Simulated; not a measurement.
# NaHO: zone-centre modes as displacements

NaHO in the trigonal space group R3m. Drawn are three of the zone-centre modes. The arrows give direction and relative size of each atom's displacement. Modes computed with PBEsol by linear response (a plane-wave cutoff of 420 eV and 9 × 9 × 9 k-points).

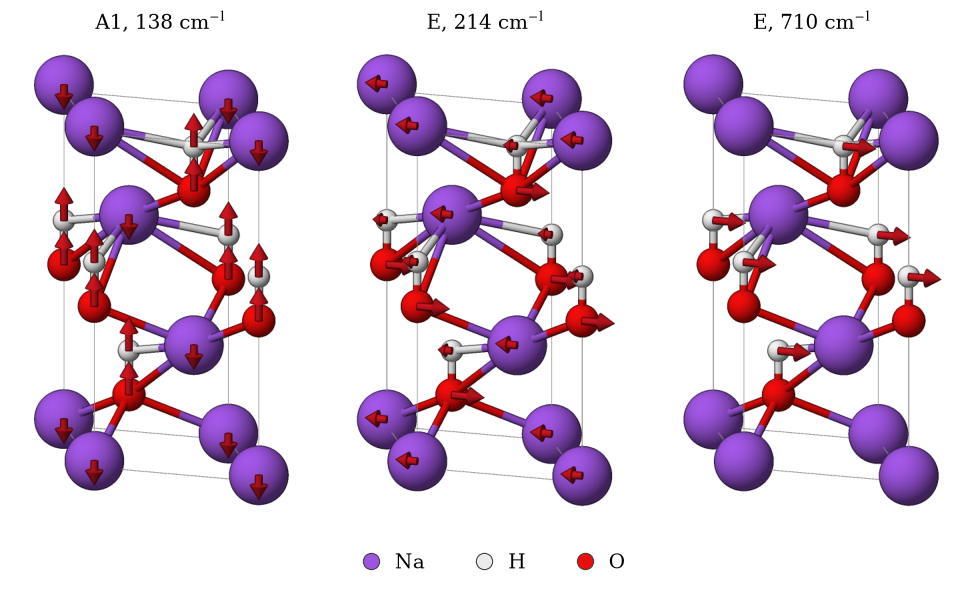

- The A1 mode at 138 cm⁻¹: O has 54 % of the kinetic energy.
- The E mode at 214 cm⁻¹ is twofold, so the motion can also point elsewhere; in it O has 60 % of the kinetic energy.
- The E mode at 710 cm⁻¹ is twofold, so the motion can also point elsewhere; in it H has 97 % of the kinetic energy. It absorbs infrared light.
- For polar vibrations these are the transverse frequencies; the longitudinal partner, which the crystal's own electric field lifts, lies higher.

The run says nothing on whether this crystal structure is the stable one.

The run (DFPT phonons, PBEsol, NaHO, 3 atoms, k-mesh 9×9×9, cutoff 420 eV) took 6.5 s on 4 threads of AMD EPYC 9R45 (Zen 5), shared host.
